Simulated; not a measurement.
# Levels of theory for the phonons of Ru (P6_3/mmc, 2 atoms in the cell), part 3 of 3

Which level is worth its cost for the vibrations of Ru (P6_3/mmc, 2 atoms in the cell)?

DFT PBEsol, scalar-relativistic, plane waves, PAW; PAW set soft_1 (the session's first sound run).

So far, highest optical mode at the zone centre (no LO-TO term) (cm⁻¹): step 4 (phonons at this level, cutoff 420 eV, level PBEsol, PAW …) 271; step 6 (LDA, PAW; PAW set soft_1, cell volume -1.7 %) 278; step 8 (PBE, PAW; PAW set soft_1, cell volume +3.3 %) 257.

## 10. Phonons at this level, cutoff 420 eV, level PBE+D3(BJ), PAW; PAW set soft 1

Level of this step: DFT PBE+D3(BJ), scalar-relativistic, plane waves, PAW; PAW set soft_1.

Phonons at this level's own cell.

input.yaml reads:

```yaml
crystal:
  lattice:
    - [2.6983000789, 0.0, 0.0]
    - [-1.3491500395, 2.3367964154, 0.0]
    - [0.0, 0.0, 4.2630462149]
  atoms:
    - { symbol: Ru, position: [0.3333333333, 0.6666666667, 0.25] }
    - { symbol: Ru, position: [0.6666666667, 0.3333333333, 0.75] }
kpoints:
  mp_grid: { grid: [18, 18, 12] }
hamiltonian:
  xc: pbe
  dispersion: d3bj
  pseudopotentials: { kind: paw, paw: { folder: soft_1 } }
scf:
  occupations: { method: methfessel_paxton, width: 0.2 }
output:
  eigenvalues: true
phonons:
  method: dfpt
```

On the command line:

```bash
> dft run input.yaml --threads 8 --pin off --max-ram 16384MiB --backend cpu --events-out ev --progress --plain --runs-dir out
```

Numbers of over 12 decimals in the logs are rounded to 6 here.

Output:

```text
[...]
Crystal: 2 atoms, lattice volume = 26.880 Å³
Basis set: ecut = 420 eV, 537 PW (Γ), exchange–correlation on 40×40×60 points (8 copies of the dense FFT grid, shifted against one another)
Bands: 20, of which v1, the nominal top of the filled ones, is band 16 counted from 1 (15 counted from 0)
Symmetry: 24 space group operations
k-points: 637 of 3888 (irreducible under 4 space group operations, time reversal used)
[...]
ASR residual: 1.237e-4 → 0.000e0 eV/Å²; symmetrization residual: 8.981e-10 eV/Å²
  pairwise dispersion correction: d3bj (s6 = 1.0, s8 = 0.7875, a1 = 0.4289, a2_bohr = 4.4407), with the weights of each atom's references fixed at the reference crystal's, and the forces and stress that the weights' published response gives there kept as a pressure on the atom's counted neighbours (hamiltonian.dispersion)
  ASR residual per site (eV/Å²): 1.24e-4 1.24e-4
  Γ frequencies (cm⁻¹): 0.00 0.00 0.00 204.93 204.93 273.40
[...]
[key lines of the parts left out:]
SCF converged after 8 iterations
Free energy (F): -11758.714031 eV
Fermi energy:    23.619670 eV
```

It took 25 s on 8 threads of Arm Neoverse N1, shared host; peak memory 1.2 GiB; 2.8 min of CPU time.

The highest optical mode at the zone centre (no LO-TO term) is 273.4 cm⁻¹, +2.2 cm⁻¹ against the base run, at a volume +0.9 % from the base. Acoustic zeros apart, the lowest mode solved is real, 205 cm⁻¹.

## 11. Relaxation at the next level, cutoff 500 eV, level r2SCAN, PAW; PAW set soft 1

The meta-GGA r2SCAN uses the kinetic energy density and often gives cells nearer experiment than a GGA. The cell is relaxed at this level first, starting from the base cell; the level goes from PBEsol, PAW; PAW set soft_1 to r2SCAN, PAW; PAW set soft_1, with a cutoff of 500 eV.

This step: DFT r2SCAN, scalar-relativistic, plane waves, PAW; PAW set soft_1.

input.yaml reads:

```yaml
crystal:
  lattice:
    - [2.6904991965, 0.0, 0.0]
    - [-1.3452495983, 2.3300406531, 0.0]
    - [0.0, 0.0, 4.2492957281]
  atoms:
    - { symbol: Ru, position: [0.3333333333, 0.6666666667, 0.25] }
    - { symbol: Ru, position: [0.6666666667, 0.3333333333, 0.75] }
kpoints:
  mp_grid: { grid: [18, 18, 12] }
hamiltonian:
  xc: r2scan
  pseudopotentials: { kind: paw, paw: { folder: soft_1 } }
scf:
  occupations: { method: methfessel_paxton, width: 0.2 }
output:
  forces: true
  stress: true
  eigenvalues: true
relax:
  adjacent_minimum: "off"
  f_tol: 0.001
  max_steps: 60
  cell: { stress_tol: 0.01 }
```

Output:

```text
[...]
Crystal: 2 atoms, lattice volume = 26.639 Å³
Basis set: ecut = 500 eV, 687 PW (Γ), exchange–correlation on 80×80×128 points (64 copies of the dense FFT grid, shifted against one another)
Bands: 20, of which v1, the nominal top of the filled ones, is band 16 counted from 1 (15 counted from 0)
Symmetry: 24 space group operations
[...]
k-points: 259 of 3888
[...]
k-point 258: bands = [... 12 lower, 20.4745, 20.4745, 22.0890, 22.0890, 24.6237, 24.6237, 32.2023, 32.2023]
--- Relaxed structure (4 steps of the walk, 3 accepted, 1 SCFs on fresh bases) ---
[...]
cell:  # Å, volume = 27.0162 Å³
    - [2.704410, 2.901673714555859e-11, 0]
    - [-1.352205, 2.342087, 0]
    - [0, 0, 4.265292]
  atoms:
    - { symbol: Ru, position: [0.333333, 0.666667, 0.250000] }
    - { symbol: Ru, position: [0.666667, 0.333333, 0.75] }
[key lines of the parts left out:]
SCF converged after 7 iterations
Free energy (F): -11781.486302 eV
Fermi energy:    23.343198 eV
P = ⅓ Tr σ = 0.0022 GPa (0.022 kbar)
```

The job ended after 19 s (8 threads; peak memory 0.53 GiB).

The steps of the relaxation:

| step | energy less that of the first step (eV) | largest force component (eV/Å) | pressure (GPa) | volume (Å³) |
| --- | --- | --- | --- | --- |
| 1 | 0.0000 | 0.0000 | 4.92 | 26.64 |
| 2 | 0.0008 | 0.0000 | -4.83 | 27.42 |
| 3 | -0.0056 | 0.0000 | -0.13 | 27.03 |
| 4 | -0.0056 | 0.0000 | 0.00 | 27.02 |
| 5* | -0.0057 | 0.0000 | 0.00 | 27.02 |

Relaxation steps marked * repeat the geometry before them on a plane-wave basis chosen anew for their cell, so energy and pressure can jump there. Relaxation step 2 was tried and not accepted.

Forces are held to the 24 operations that the run works with; a distortion that breaks them can't arise in this run.

| conventional cell, symmetrised | before | after | change |
| --- | --- | --- | --- |
| a (Å) | 2.690 | 2.704 | +0.5 % |
| b (Å) | 2.690 | 2.704 | +0.5 % |
| c (Å) | 4.249 | 4.265 | +0.4 % |
| volume (Å³/atom) | 13.32 | 13.51 | +1.4 % |

Final coordinates:

```cif
data_structure
_symmetry_space_group_name_H-M 'P 1'
_symmetry_Int_Tables_number 1
_cell_length_a 2.7044
_cell_length_b 2.7044
_cell_length_c 4.2653
_cell_angle_alpha 90.000
_cell_angle_beta 90.000
_cell_angle_gamma 120.000
_cell_volume 27.02
loop_
_atom_site_label
_atom_site_type_symbol
_atom_site_fract_x
_atom_site_fract_y
_atom_site_fract_z
_atom_site_occupancy
Ru1 Ru 0.33333 0.66667 0.25000 1
Ru2 Ru 0.66667 0.33333 0.75000 1
```

The volume is 13.51 Å³/atom, +1.4 % against the base level.

## 12. Phonons at this level, cutoff 500 eV, level r2SCAN, PAW; PAW set soft 1

Phonons at this level's own cell.

input.yaml, the sections that differ from step 11:

```yaml
crystal:
  lattice:
    - [2.7044095923, 0.0, 0.0]
    - [-1.3522047962, 2.3420874091, 0.0]
    - [0.0, 0.0, 4.265291758]
  atoms:
    - { symbol: Ru, position: [0.3333333333, 0.6666666667, 0.25] }
    - { symbol: Ru, position: [0.6666666667, 0.3333333333, 0.75] }
output:
  eigenvalues: true
phonons:
  method: dfpt
# kpoints, hamiltonian, scf: as in step 11
# relax: removed
```

Output:

```text
[...]
Crystal: 2 atoms, lattice volume = 27.016 Å³
Basis set: ecut = 500 eV, 687 PW (Γ), exchange–correlation on 100×100×160 points (125 copies of the dense FFT grid, shifted against one another)
Bands: 20, of which v1, the nominal top of the filled ones, is band 16 counted from 1 (15 counted from 0)
Symmetry: 24 space group operations
k-points: 1037 of 3888 (irreducible under 2 space group operations, time reversal used)
[...]
k-point 2: bands = [... 12 lower, 20.6731, 21.1441, 21.1441, 22.2634, 22.2634, 23.7421, 24.5888, 24.5888, ... 4 higher]
  k-point 1036: bands = [... 12 lower, 20.2397, 21.0192, 21.6467, 23.5097, 24.8076, 24.9804, 27.3783, 32.8252, ... 4 higher]
[...]
ASR residual: 5.682e-5 → 0.000e0 eV/Å²; symmetrization residual: 9.301e-8 eV/Å²
  ASR residual per site (eV/Å²): 5.68e-5 5.68e-5
  Γ frequencies (cm⁻¹): 0.00 0.00 0.00 204.22 204.22 264.69
[...]
[key lines of the parts left out:]
SCF converged after 9 iterations
Free energy (F): -11781.486303 eV
Fermi energy:    23.343199 eV
```

It took 2.3 min on 8 threads; peak memory 2.2 GiB; 17 min of CPU time.

Patterns of degenerate modes are one choice out of their space. Modes at Γ:

| mode | frequency (cm⁻¹) | symmetry |
| --- | --- | --- |
| 1 | 0.0 | acoustic |
| 2 | 0.0 | acoustic |
| 3 | 0.0 | acoustic |
| 4 | 204.2 | E2g |
| 5 | 204.2 | E2g |
| 6 | 264.7 | B1g |

The highest optical mode at the zone centre (no LO-TO term) is 264.7 cm⁻¹, -6.5 cm⁻¹ against the base run, at a volume +1.4 % from the base. Acoustic zeros apart, the lowest mode solved is real, 204 cm⁻¹.

## 13. The series together

Times are for 8 threads of Arm Neoverse N1, shared host. Results by setting:

| no. | level | highest optical mode at the zone centre (no LO-TO term) (cm⁻¹) | volume per atom (Å³) | lowest optical zone-centre mode (cm⁻¹) | time | memory (GiB) |
| --- | --- | --- | --- | --- | --- | --- |
| 1 | PBEsol, PAW; PAW set soft_1 | 271.2 | 13.32 | 207.5 | 25 s | 1.2 |
| 2 | LDA, PAW; PAW set soft_1 | 277.7 | 13.09 | 211.6 | 25 s | 1.2 |
| 3 | PBE, PAW; PAW set soft_1 | 256.6 | 13.76 | 197.8 | 26 s | 1.3 |
| 4 | PBE+D3(BJ), PAW; PAW set soft_1 | 273.4 | 13.44 | 204.9 | 25 s | 1.2 |
| 5 | r2SCAN, PAW; PAW set soft_1 | 264.7 | 13.51 | 204.2 | 2.3 min | 2.2 |

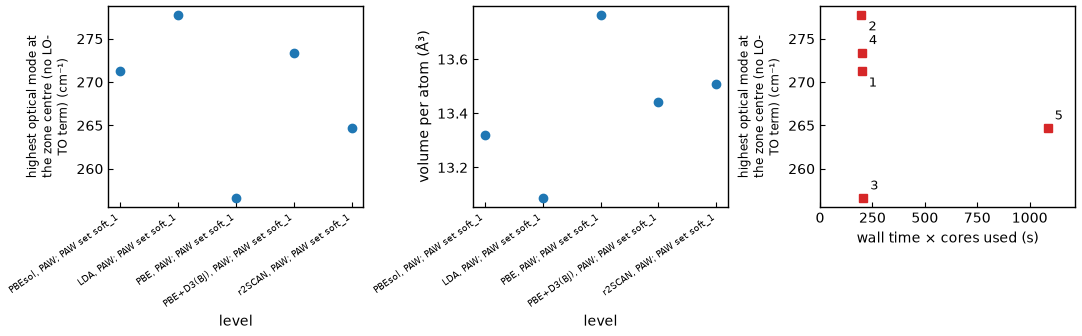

The series as plots; the last panel sets the first result against cost, with the runs numbered as in the table.

## 14. The ladder

All rungs together, with their cost.

Cost is the CPU time of the rung's last relaxation and its phonon run. Ladder, by row:

| level | volume (Å³/atom) | gap on mesh (eV) | highest optical mode at Γ (cm⁻¹) | lowest solved mode, acoustic zeros apart (cm⁻¹) | highest frequency (cm⁻¹) | zero-point energy (eV/cell) | mean ε∞ | core-minutes |
| --- | --- | --- | --- | --- | --- | --- | --- | --- |
| PBEsol, PAW; PAW set soft_1 | 13.32 | 0 | 271.2 | 207.5 | – | – | – | 3.5 |
| LDA, PAW; PAW set soft_1 | 13.09 | 0 | 277.7 | 211.6 | – | – | – | 3.9 |
| PBE, PAW; PAW set soft_1 | 13.76 | 0 | 256.6 | 197.8 | – | – | – | 4.2 |
| PBE+D3(BJ), PAW; PAW set soft_1 | 13.44 | 0 | 273.4 | 204.9 | – | – | – | 3.6 |
| r2SCAN, PAW; PAW set soft_1 | 13.51 | 0 | 264.7 | 204.2 | – | – | – | 19.4 |

## 15. What came out

* highest optical mode at the zone centre (no LO-TO term), PBEsol, PAW; PAW set soft_1: 271 cm⁻¹
* highest optical mode at the zone centre (no LO-TO term), LDA, PAW; PAW set soft_1: 278 cm⁻¹
* highest optical mode at the zone centre (no LO-TO term), PBE, PAW; PAW set soft_1: 257 cm⁻¹
* highest optical mode at the zone centre (no LO-TO term), PBE+D3(BJ), PAW; PAW set soft_1: 273 cm⁻¹
* highest optical mode at the zone centre (no LO-TO term), r2SCAN, PAW; PAW set soft_1: 265 cm⁻¹

No cheaper rung comes within 2 % of the dearest one (r2SCAN, PAW; PAW set soft_1, 265 cm⁻¹) in this frequency. Cost alone does not say which rung is right; that takes a measurement or a higher method. Across the rungs the highest optical mode at the zone centre (no LO-TO term) spans 257 cm⁻¹ (PBE, PAW; PAW set soft_1) to 278 cm⁻¹ (LDA, PAW; PAW set soft_1), a spread of 7.8 % of the base value, while the cell spans 13.09 (LDA, PAW; PAW set soft_1) to 13.76 Å³/atom (PBE, PAW; PAW set soft_1). The phonon runs cost from 2.7 min (LDA, PAW; PAW set soft_1) to 17 min (r2SCAN, PAW; PAW set soft_1) of CPU time. The lowest optical mode at Γ spans 198 cm⁻¹ (PBE, PAW; PAW set soft_1) to 212 cm⁻¹ (LDA, PAW; PAW set soft_1). With no gap, or one that is small against the smearing, the frequencies hang on the k mesh and the smearing, most of all near Kohn anomalies. The PAW files were made for PBE and serve the other functionals too. In the phonons the program treats the change of the C6 weights of the dispersion term with coordination only in part. These are harmonic frequencies at zero temperature: anharmonic shifts, linewidths and thermal expansion are left out.

[Logs are printed without paths, hosts, clocks, repeated set-up lines and the standing remarks that a program may print on its own settings, such as how far it seeks lower states.]

[Hosts, paths, dates, database ids (printed as entryN), source tags and the programs' standing remarks are cut or masked in the printed files.]
